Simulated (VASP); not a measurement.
# CdF₂: electron bands, by element

CdF₂ (space group Fm3̄m, No. 225); a = 5.388 Å. Computed with LDA in VASP (a plane-wave cutoff of 460 eV and 8 × 8 × 8 k-points). The size of the dots shows how much of each state lies on each element, as shares of the weight projected on atoms.

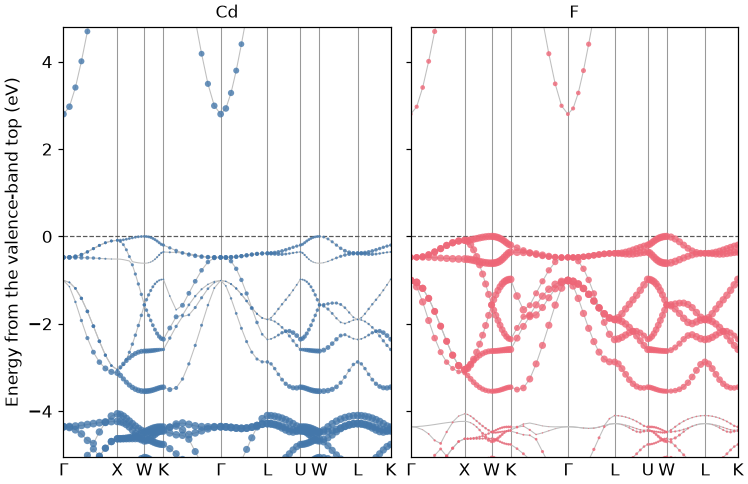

At the valence-band top, at W, 87 % of the weight lies on F and 13 % on Cd. At the conduction-band bottom, at Γ, 75 % of the weight lies on Cd and 25 % on F. Along this path the valence-band top lies at W and the conduction-band bottom at Γ. The gap between them is 2.80 eV and indirect; the smallest vertical gap is 3.28 eV, at Γ. Gaps from LDA tend to fall short of measured ones, often by a third or more. Spin–orbit coupling isn't included.

Measured cost: 8.2 s on 4 MPI ranks of Intel Xeon 6975P-C (Granite Rapids), shared host (VASP, SCF and bands, LDA, CdF2, 3 atoms, k-mesh 8×8×8, cutoff 460 eV).
